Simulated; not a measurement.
**Computing U for Ce and Ni in CeNiC2**

Aim: a Hubbard U for Ce and Ni in CeNiC2 from linear response, and how it converges.

Calculated with an electronic-structure code; functionals named at each step; plane waves, U on orthogonalised atomic orbitals unless named otherwise, collinear spin, no spin–orbit coupling.

In doubt: a part-filled 4f shell, where there is one, can sit in one of many states, so energies may not be the lowest and differences between runs may mislead; too few empty bands were carried (steps 4, 5), so the values of those runs are not to be relied on.

### Step 1. The starting structure

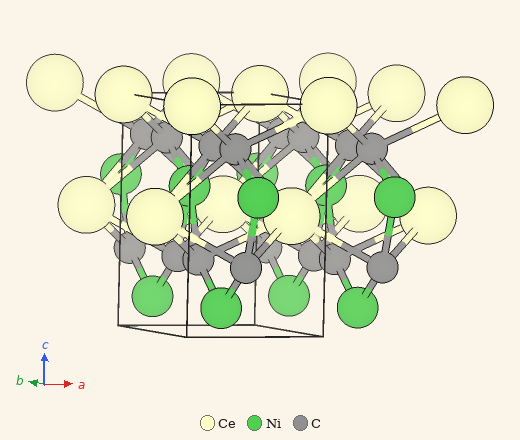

The starting structure, seen slightly off an axis (cerium light yellow, nickel green, carbon grey). 2×2×1 cells are drawn. This picture shows the conventional cell, with its axes. Some periodic images of atoms are drawn too.

As a file:

```cif
data_structure
_symmetry_space_group_name_H-M 'Amm2'
_symmetry_Int_Tables_number 38
_cell_length_a 3.8631
_cell_length_b 4.5090
_cell_length_c 6.0589
_cell_angle_alpha 90.000
_cell_angle_beta 90.000
_cell_angle_gamma 90.000
_cell_volume 105.54
loop_
_atom_site_label
_atom_site_type_symbol
_atom_site_symmetry_multiplicity
_atom_site_Wyckoff_symbol
_atom_site_fract_x
_atom_site_fract_y
_atom_site_fract_z
_atom_site_occupancy
Ce1 Ce 2 a 0.00000 0.50000 0.49336 1
Ni1 Ni 2 b 0.50000 0.50000 0.09890 1
C1 C 4 e 0.50000 0.65264 0.78967 1
```

The cell comes from a database of computed structures, and need not be the one that the compound takes in experiment.

Open 4f shells have many stationary orbital fillings and no spin–orbit coupling acts here, so energy differences of a few meV can stem from the filling and not from the order.

### Step 2. The reference order

The response depends on the magnetic state, so a state is chosen first, with a typed U.

One start converged, under PBE with U = 6.12 eV on Ce f, ortho-atomic projectors.

input.yaml

```yaml
crystal:
  lattice:
    - [3.86306801, 0.0, 0.0]
    - [0.0, 2.254483569, 3.029433227]
    - [0.0, -2.254483569, 3.029433227]
  atoms:
    - { symbol: Ce, position: [0.0, 0.99335559, 0.99335559], spin: 1.0 }
    - { symbol: Ni, position: [0.5, 0.59890252, 0.59890252], spin: 1.0 }
    - { symbol: C, position: [0.5, 0.44231236, 0.13702953] }
    - { symbol: C, position: [0.5, 0.13702953, 0.44231236] }
magnetization:
  spin_polarized: true
kpoints:
  mp_grid: { grid: [10, 11, 11] }
hamiltonian:
  xc: pbe
  hubbard:
    sites: [{ species: Ce, l: f, u_eff: 6.12 }]
    projectors: ortho-atomic
scf:
  occupations: { method: fermi_dirac, width: 0.1 }
output:
  eigenvalues: true
```

Command:

```bash
$ dft run input.yaml --threads 4 --pin off --max-ram 8192MiB --backend cpu --events-out ev --progress --plain --runs-dir out
```

Numbers of over 12 decimals in the logs are rounded to 6 here.

Output:

```text
band count auto-derived: 29 (N_el = 38.0; filled up to band 19; 24 by the electrons, moments and atoms)
Engine: dft, aarch64-unknown-linux-gnu
Pseudopotentials: kind: paw
Pseudopotential: Ce, paw, valence charge 12, recommended cutoff 420 eV (normal), Ce.paw
Pseudopotential: Ni, paw, valence charge 18, recommended cutoff 420 eV (normal), Ni.paw
Pseudopotential: C, paw, valence charge 4, recommended cutoff 420 eV (normal), C.paw
Functional definition: PBE
  parameter kappa = 0.804
  parameter beta = 0.066725
  exchange = pbe_x(kappa = kappa, mu = beta*pi^2/3)
  correlation = pbe_c(beta = beta)
Crystal: 4 atoms, lattice volume = 52.768 Å³
Basis set: ecut = 420 eV, 1009 PW (Γ)
Bands: 34, of which v1, the nominal top of the filled ones, is band 19 counted from 1 (18 counted from 0)
Symmetry: 4 space group operations
Space group: Amm2 (ITA 38), of the structure as read, at distance tolerance 3.8e-5 Å
Magnetic group: BNS 38.187 (UNI 285), of the structure as read, at distance tolerance 3.8e-5 Å
k-points: 216 of 1210 (time reversal used)
Non-local potential: Ce, projectors of the file, l = 0: 3, l = 1: 2, l = 2: 2, l = 3: 3
Non-local potential: Ni, projectors of the file, l = 0: 3, l = 1: 2, l = 2: 3, l = 3: 1
Non-local potential: C, projectors of the file, l = 0: 2, l = 1: 2, l = 2: 1
PAW form: soft (Blöchl's): semilocal exchange-correlation on the pseudo side does not see the compensation charge
PAW one-centre angular grid: Ce, 590 points (default); XC on 64 Gauss nodes
PAW one-centre angular grid: Ni, 590 points (default); XC on 64 Gauss nodes
[...]
Magnetization: 1.0803 μB (19.5402 up, 18.4598 down)
Absolute magnetization: 1.1064 μB (∫|ρ↑−ρ↓|, with the PAW one-centre terms)
Spin contamination: 0.0561 ħ² per cell (⟨S²⟩ above its minimum at these occupations)
Per-site moments (μB) at R_I (Å): [(0.972166, 1.124223), (0.011134, 0.802950), (-0.00154161, 0.567810), (-0.00154161, 0.567810)]
Free energy (F): -12917.293493 eV
Harris-Foulkes:  -12917.293493 eV  (|F-HF|=8.93e-10)
Internal energy: -12917.237000 eV  (E = F + TS)
E sigma→0 (E₀):  -12917.265247 eV
Entropy (-TS):   -0.056493 eV (-14.123 meV/atom)
Fermi energy:    14.858654 eV
--- Per-component energies (eV) ---
  E_band       = -306.475867
  E_kinetic    = 831.906185
  E_local      = -5183.534873  (includes V_loc(G=0)·N_el)
  E_nonlocal   = 647.570678
  E_hartree    = 2188.299478
  E_xc         = -405.542421
  E_vxc        = -478.096620  (∫ρ·V_xc dr)
  E_hubbard    = 0.325869  (on-site DFT+U / exact-exchange correction)
  E_vhub       = -2.680481  (the Hubbard potential's part of the band-sum identity)
  E_paw        = -7304.604853  (= ΣΔE_a)
  E_vpaw       = -498.241586  (= ΣTr[D̂ρ^β])
  E_aug_tail   = 0.000524  (compensation charges beyond the density's cutoff)
  E_ewald      = -3691.657589
  E_smearing   = -0.056493  (= −TS)
  E_closure    = 0.000000  (closes the sum)
  Σ components = -12917.293493   (vs F -12917.293493, Δ=0.00e0)
--- Band table (eV; the first three rows and the last of 672) ---
  k-point 0 ↑: bands = [... 15 lower, 12.3250, 12.6977, 13.1759, 13.7964, 15.0744, 15.4823, 16.2028, 17.9410, ... 11 higher]
  k-point 1 ↑: bands = [... 15 lower, 12.2887, 12.6790, 13.0372, 13.6774, 15.0686, 15.6979, 16.2271, 17.8981, ... 11 higher]
  k-point 2 ↑: bands = [... 15 lower, 12.2869, 12.5488, 12.7643, 13.5176, 15.0688, 16.1178, 16.2513, 18.0499, ... 11 higher]
  k-point 335 ↓: bands = [... 15 lower, 12.7382, 12.9733, 13.2589, 14.7253, 17.1767, 18.2742, 18.9254, 18.9637, ... 11 higher]
Occupation matrices written to <dir>
[key lines of the parts left out:]
SCF converged after 20 iterations (8 of them in the search for the orbital order of the open f shells)
```

The job ended after 1.7 min (4 threads of Arm Neoverse V1, shared host; peak memory 1.4 GiB; 6.4 min of CPU time).

In the SCF lines HF is the Harris–Foulkes energy and dr2 the Hartree energy of the density residual, in eV; the loop may stop once dr2 is under the threshold and the program's other checks hold. Hψ counts applications of the Hamiltonian.

Spin moment in the sphere by atom:

| atom | spin moment in the sphere (μB) |
| --- | --- |
| Ce1 | 0.972 |
| Ni2 | 0.011 |
| C3 | -0.002 |
| C4 | -0.002 |

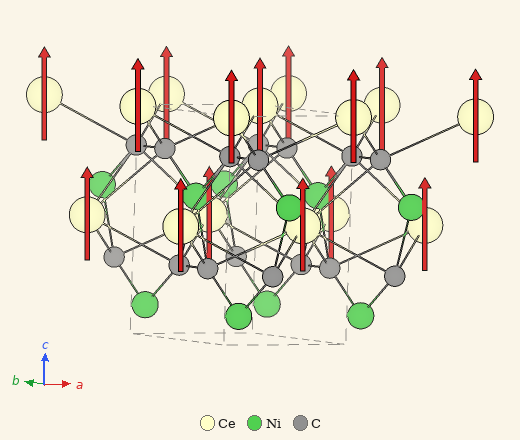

Spin moment in the sphere as arrows, the longest 0.972 μB. Up and down stand for the sign. Arrows give size and sign along the axis of quantisation, drawn up and down the page. 2×2×1 conventional cells are drawn. Some periodic images of atoms are drawn too.

### Step 3. PBE

A run without U, to see what the plain functional makes of this start.

input.yaml, the sections that differ from step 2:

```yaml
crystal:
  lattice:
    - [3.86306801, 0.0, 0.0]
    - [0.0, 2.254483569, 3.029433227]
    - [0.0, -2.254483569, 3.029433227]
  atoms:
    - { symbol: Ce, position: [0.0, 0.99335559, 0.99335559], spin: 1.1 }
    - { symbol: Ni, position: [0.5, 0.59890252, 0.59890252] }
    - { symbol: C, position: [0.5, 0.44231236, 0.13702953] }
    - { symbol: C, position: [0.5, 0.13702953, 0.44231236] }
kpoints:
  mp_grid: { grid: [11, 11, 11] }
hamiltonian:
  xc: pbe
# magnetization, scf, output: as in step 2
```

Output:

```text
[...]
Crystal: 4 atoms, lattice volume = 52.768 Å³
Basis set: ecut = 420 eV, 1009 PW (Γ)
Bands: 29, of which v1, the nominal top of the filled ones, is band 19 counted from 1 (18 counted from 0)
Symmetry: 4 space group operations
[...]
k-points: 216 of 1331 (time reversal used)
[...]
Starting moments: Σ|m| = 1.1 μB on 1 of 4 sites
[...]
SCF iter   1: F=—  HF=-12919.839212 eV  |F-HF|=—  |Δ(HF+E_count)|=         —  Δρ=9.46e-2 (↑9.46e-2 ↓9.19e-2)  dr2=1.05e1  dr2_m=3.82e-1  M=0.231 μB ∫|m|=0.259 μB  β_m=0.30  ethr=3.10e-3  ⟨swp⟩=4.8  Hψ=47781  notcnv=0  defer=1
[...]
SCF iter  16: F=-12918.227179 eV  HF=-12918.227179 eV  |F-HF|=2.10e-9  |Δ(HF+E_count)|=   1.71e-9  Δρ=1.69e-6 (↑1.69e-6 ↓3.32e-7)  dr2=2.24e-9  dr2_m=2.70e-10  M=0.587 μB ∫|m|=0.600 μB  ethr=3.74e-11  ⟨swp⟩=1.0  Hψ=26846  notcnv=0
SCF 1 converged in 16 iterations: F = -12918.227179 eV  dr2 = 2.24e-9
[...]
SCF converged after 16 iterations
Magnetization: 0.5867 μB (19.2934 up, 18.7066 down)
Absolute magnetization: 0.6008 μB (∫|ρ↑−ρ↓|, with the PAW one-centre terms)
[...]
Per-site moments (μB) at R_I (Å): [(0.482867, 1.124223), (0.020226, 0.802950), (3.233737587025524e-5, 0.567810), (3.233737587008699e-5, 0.567810)]
Free energy (F): -12918.227179 eV
[...]
Internal energy: -12918.021646 eV  (E = F + TS)
E sigma→0 (E₀):  -12918.124413 eV
Entropy (-TS):   -0.205533 eV (-51.383 meV/atom)
Fermi energy:    14.773610 eV
[...]
--- Band table (eV; the first three rows and the last of 432) ---
  k-point 0 ↑: bands = [... 15 lower, 12.4109, 12.8773, 13.6717, 14.5638, 14.6899, 14.9299, 15.1090, 15.1732, ... 6 higher]
  k-point 1 ↑: bands = [... 15 lower, 12.4154, 12.7222, 13.5417, 14.5795, 14.7786, 14.9406, 15.1287, 15.1794, ... 6 higher]
  k-point 2 ↑: bands = [... 15 lower, 12.3145, 12.4281, 13.3671, 14.6117, 14.8382, 14.9869, 15.1618, 15.1928, ... 6 higher]
  k-point 215 ↓: bands = [... 15 lower, 12.5841, 12.7628, 13.2158, 14.6298, 15.2161, 15.3710, 15.4077, 15.4471, ... 6 higher]
```

Wall time 47 s (4 threads); peak memory 0.88 GiB.

This step gave:

| Quantity | Value |
| --- | --- |
| magnetization | 0.587 μB |
| final state | ferromagnetic |
| largest moment | 0.483 μB |

### Step 4. PBE, one cell

The cheapest recipe shifts the site in the one cell.

input.yaml: that of step 3 with these lines changed.

```diff
@@ -13,5 +13,10 @@
 kpoints:
-  mp_grid: { grid: [11, 11, 11] }
+  mp_grid: { grid: [7, 8, 8] }
 hamiltonian:
   xc: pbe
+  hubbard:
+    sites:
+      - { species: Ce, l: f, u_eff: linear-response }
+      - { species: Ni, l: d, u_eff: linear-response }
+    projectors: ortho-atomic
 scf:
```

Output:

```text
[...]
davidson cushion auto → on  (block headroom 4 < Hubbard manifold empty extent 8; pin scf.eigensolver.cushion to override)
LR-U cycle 1: input U_eff = [0.000, 0.000] eV
Crystal: 4 atoms, lattice volume = 52.768 Å³
Basis set: ecut = 420 eV, 1009 PW (Γ)
Bands: 24, of which v1, the nominal top of the filled ones, is band 19 counted from 1 (18 counted from 0)
Symmetry: 4 space group operations
[...]
k-points: 84 of 448 (time reversal used)
[...]
Starting moments: Σ|m| = 1.1 μB on 1 of 4 sites
[...]
iter 1 solved again at ethr=4.40e-2 eV; its pass at ethr=1.00e-1 eV (dr2=1.67e1 eV) is discarded
[...]
SCF iter  18: F=—  HF=-12918.226628 eV  |F-HF|=—  |Δ(HF+E_count)|=   2.54e-5  Δρ=2.25e-4 (↑1.75e-4 ↓2.25e-4)  dr2=5.39e-5  dr2_m=7.54e-7  M=0.568 μB ∫|m|=0.580 μB  β_m=0.30  ethr=4.54e-8  ⟨swp⟩=4.1  Hψ=11710  notcnv=0
[...]
spin-set hold released at iteration 18 (site moments' squared step at or under half its running peak, from the soft ceiling on): the magnetisation degrees of freedom join the quasi-Newton model from the next iteration; the mixer history was flushed
SCF iter  19: F=—  HF=-12918.226644 eV  |F-HF|=—  |Δ(HF+E_count)|=   1.55e-5  Δρ=1.46e-4 (↑1.46e-4 ↓9.82e-5)  dr2=7.33e-6  dr2_m=5.11e-6  M=0.570 μB ∫|m|=0.582 μB  β_m=0.38  ethr=4.54e-8  ⟨swp⟩=4.0  Hψ=11343  notcnv=0
[...]
SCF iter  35: F=-12918.226699 eV  HF=-12918.226699 eV  |F-HF|=3.64e-12  |Δ(HF+E_count)|=  1.82e-12  Δρ=7.01e-8 (↑7.01e-8 ↓2.07e-8)  dr2=4.44e-12  dr2_m=3.98e-13  M=0.587 μB ∫|m|=0.600 μB  ethr=1.05e-12 (applied; sched 1.00e-12)  ⟨swp⟩=2.0  Hψ=8904  notcnv=0
the highest band holds 1.592e-2 of 1 at k-index 82 (spin ↑), k = (0.4286, 0.3750, -0.3750), over the threshold 1e-3 (by scf.eigensolver.empty_state_threshold) — raise scf.n_extra_bands (try 28 bands in all)
SCF 1 converged in 35 iterations: F = -12918.226699 eV  dr2 = 4.44e-12
[...]
SCF 2 converged in 14 iterations: F = -12918.212773 eV  dr2 = 6.54e-12
[...]
eigensolver tolerance schedule calibrated: the retry pair's looser diagonalisation under-reported the residual by θ = 0.50 (0.20/decade); ethr = c·dr2/N_el runs at the constant in force after the calibration composes with the one it found (an armed cap, an earlier calibration), c = 2.4e-2
[...]
SCF 3 converged in 13 iterations: F = -12918.117475 eV  dr2 = 8.18e-12
LR-U cycle 1: largest |computed − input| of the U and V asked for = 9.1965 eV
LR-U result after 1 cycle(s), on one cell, whose images are shifted too, at d_alpha = 0.0125 eV:
  orbit [0]: n₀ = 1.1151, χ₀ = -1.1482 eV⁻¹, χ = -0.1662 eV⁻¹, U = 5.116 eV (written back: yes)
[...]
Signs of the perturbation — each orbit's converged response is one sign's alone; on orbit [0], the minus sign is not solved: the plus sign's trace and free energy read its response alike; on orbit [1], the minus sign is not solved: the plus sign's trace and free energy read its response alike
[...]
spin-set hold released at iteration 10 (site moments contracting): the magnetisation degrees of freedom join the quasi-Newton model from the next iteration; the mixer history was flushed
[...]
SCF 4 converged in 23 iterations: F = -12913.018589 eV  dr2 = 8.62e-9
[...]
SCF converged after 23 iterations
Magnetization: 1.0670 μB (19.5335 up, 18.4665 down)
Absolute magnetization: 1.1838 μB (∫|ρ↑−ρ↓|, with the PAW one-centre terms)
[...]
Per-site moments (μB) at R_I (Å): [(0.946071, 1.124223), (0.099578, 0.802950), (-0.010213, 0.567810), (-0.010213, 0.567810)]
Free energy (F): -12913.018589 eV
[...]
Internal energy: -12912.964865 eV  (E = F + TS)
E sigma→0 (E₀):  -12912.991727 eV
Entropy (-TS):   -0.053725 eV (-13.431 meV/atom)
Fermi energy:    14.657973 eV
[...]
--- Band table (eV; the first three rows and the last of 168) ---
  k-point 0 ↑: bands = [... 15 lower, 11.2348, 12.1404, 12.8246, 12.9460, 14.7518, 15.3940, 16.9561, 17.3307, ... 1 higher]
  k-point 1 ↑: bands = [... 15 lower, 11.2372, 12.1777, 12.3952, 12.8919, 14.7987, 15.6757, 16.7996, 17.3274, ... 1 higher]
  k-point 2 ↑: bands = [... 15 lower, 11.2826, 11.7108, 12.2367, 12.7690, 14.8113, 16.2724, 16.4536, 17.4751, ... 1 higher]
  k-point 83 ↓: bands = [... 15 lower, 11.3634, 11.5017, 12.1939, 14.5078, 16.8114, 18.0447, 18.1002, 18.1576, ... 1 higher]
Occupation matrices written to <dir>
```

It took 88 s on 4 threads; peak memory 0.64 GiB.

The response of each shell:

| site | electrons | χ₀ (1/eV) | χ (1/eV) | U (eV) |
| --- | --- | --- | --- | --- |
| Ce1 | 1.115 | -1.148 | -0.1662 | 5.12 |
| Ni2 | 8.738 | -0.4859 | -0.08830 | 9.20 |

For Ce1 the on-site elements alone give 1/χ₀ − 1/χ = 5.15 eV, the inverses of the full matrices 4.94 eV, and the program reports 5.12 eV, after an interpolation towards a dense mesh that it makes on unshifted meshes and on single cells of several shells. The state, moments and gap printed next belong to the closing SCF at this U.

This step gave:

| Property | Result |
| --- | --- |
| magnetization | 1.067 μB |
| final state | ferromagnetic |
| largest moment | 0.946 μB |

U on Ce is 5.12 eV. All images of the site are shifted together here, so the value is not converged.

### Step 5. PBE, q-mesh 2×2×2

A mesh of wavevectors stands for a supercell in which the shifted site is farther from its images.

input.yaml: that of step 4 with these lines changed.

```diff
@@ -13,3 +13,3 @@
 kpoints:
-  mp_grid: { grid: [7, 8, 8] }
+  mp_grid: { grid: [8, 8, 8] }
 hamiltonian:
@@ -21,2 +21,3 @@
     projectors: ortho-atomic
+    lr: { qmesh: [2, 2, 2] }
 scf:
```

Output:

```text
[...]
LR-U cycle 1: input U_eff = [0.000, 0.000] eV
Crystal: 4 atoms, lattice volume = 52.768 Å³
Basis set: ecut = 420 eV, 1009 PW (Γ)
Bands: 24, of which v1, the nominal top of the filled ones, is band 19 counted from 1 (18 counted from 0)
Symmetry: 4 space group operations
[...]
k-points: 105 of 512 (time reversal used)
[...]
Starting moments: Σ|m| = 1.1 μB on 1 of 4 sites
[...]
SCF iter  34: F=-12918.226629 eV  HF=-12918.226629 eV  |F-HF|=0.00e0  |Δ(HF+E_count)|=    0.00e0  Δρ=2.86e-8 (↑2.03e-8 ↓2.86e-8)  dr2=5.45e-13  dr2_m=1.09e-13  M=0.584 μB ∫|m|=0.597 μB  ethr=1.05e-12 (applied; sched 1.00e-12)  ⟨swp⟩=2.0  Hψ=11130  notcnv=0
[...]
SCF 1 converged in 34 iterations: F = -12918.226629 eV  dr2 = 5.45e-13
[...]
LR-U reference ψ shed before the perturbed-orbit SCFs — 0.08 GiB of wavefunction and exchange-operator storage released
NSCF: frozen V_eff on 105 k-points
[...]
DFPT response loops at q = (0, 0, -0.5) (fractional): preconditioner auto → Kerker (q_TF=auto, 2.583 Å⁻¹) (partly filled bands, converged f_vac=0.003); β = 1.00, the filter's whole step (`scf.mixing.beta` (0.30) is not read by the response loops under this deck's `scf.mixing.preconditioner`; to damp them name `kerker` or `kerker_dos`, under which they read `scf.mixing.beta`, and type it under 1.00, their step now; both keys bind the ground state too); Broyden in place of MSR1
[...]
LR-U cycle 1: largest |computed − input| of the U and V asked for = 9.4307 eV
LR-U result after 1 cycle(s), on the 2×2×2 q mesh at shift [0, 0, 0]:
[...]
q = [0.0000, 0.0000, 0.0000], weight 0.1250: sites [0, 1] shifted on 105 pairs of k-points with 32 bands, 19 passes, the loops' stops and last bands leave some 1.3e-4 eV⁻¹ in χ
[...]
SCF 2 converged in 23 iterations: F = -12912.877445 eV  dr2 = 3.65e-9
[...]
SCF converged after 23 iterations
an eigenvalue changed by more than its tolerance at an iteration that met the thresholds in force, so the SCF went on 1 time: the last check found none over its tolerance
Magnetization: 1.1024 μB (19.5512 up, 18.4488 down)
Absolute magnetization: 1.2377 μB (∫|ρ↑−ρ↓|, with the PAW one-centre terms)
[...]
Per-site moments (μB) at R_I (Å): [(0.955958, 1.124223), (0.125061, 0.802950), (-0.011654, 0.567810), (-0.011654, 0.567810)]
Free energy (F): -12912.877445 eV
[...]
Internal energy: -12912.822801 eV  (E = F + TS)
E sigma→0 (E₀):  -12912.850123 eV
Entropy (-TS):   -0.054644 eV (-13.661 meV/atom)
Fermi energy:    14.656450 eV
[...]
--- Band table (eV; the first three rows and the last of 210) ---
  k-point 0 ↑: bands = [... 15 lower, 11.2320, 11.8041, 12.7701, 12.9302, 14.7356, 15.4077, 16.9350, 17.6342, ... 1 higher]
  k-point 1 ↑: bands = [... 15 lower, 11.2259, 11.8395, 12.3796, 12.8426, 14.7791, 15.6953, 16.7983, 17.5761, ... 1 higher]
  k-point 2 ↑: bands = [... 15 lower, 11.2576, 11.7085, 11.8912, 12.7270, 14.7827, 16.3150, 16.4638, 17.7722, ... 1 higher]
  k-point 104 ↓: bands = [... 15 lower, 11.4761, 11.6068, 12.0409, 14.5069, 16.9578, 18.4141, 18.4701, 18.5048, ... 1 higher]
Occupation matrices written to <dir>
```

The job ended after 7 min (4 threads; peak memory 1.3 GiB; 27 min of CPU time).

Site by site:

| site | electrons | χ₀ (1/eV) | χ (1/eV) | U (eV) |
| --- | --- | --- | --- | --- |
| Ce1 | 1.115 | -3.272 | -0.1620 | 5.85 |
| Ni2 | 8.738 | -0.5352 | -0.08832 | 9.43 |

For Ce1 the on-site elements alone give 1/χ₀ − 1/χ = 5.87 eV, the inverses of the full matrices 5.79 eV, and the program reports 5.85 eV, after an interpolation towards a dense mesh that it makes on unshifted meshes and on single cells of several shells. The state, moments and gap printed next belong to the closing SCF at this U.

Numbers from this step:

```yaml
magnetization: 1.102 μB
final_state: ferromagnetic
largest_moment: 0.956 μB
```

U on Ce is 5.85 eV here against 5.12 eV (+14 %) in the run that differs in the way the response is sampled and in its k-mesh (PBE, one cell), at 4.9 times its CPU time.

(Continued in part 2 of 2.)

[Logs and program files are shortened in this print: banners, set-up blocks, solver, clock and traceback lines can be left out without a mark of their own.]

[Logs are printed without paths, hosts, clocks, repeated set-up lines and the standing remarks that a program may print on its own settings, such as how far it seeks lower states.]

[Hosts, paths, dates, database ids (printed as entryN), source tags and the programs' standing remarks are cut or masked in the printed files.]

[Where a cell is said to come from a database of computed structures, the database is the Materials Project.]
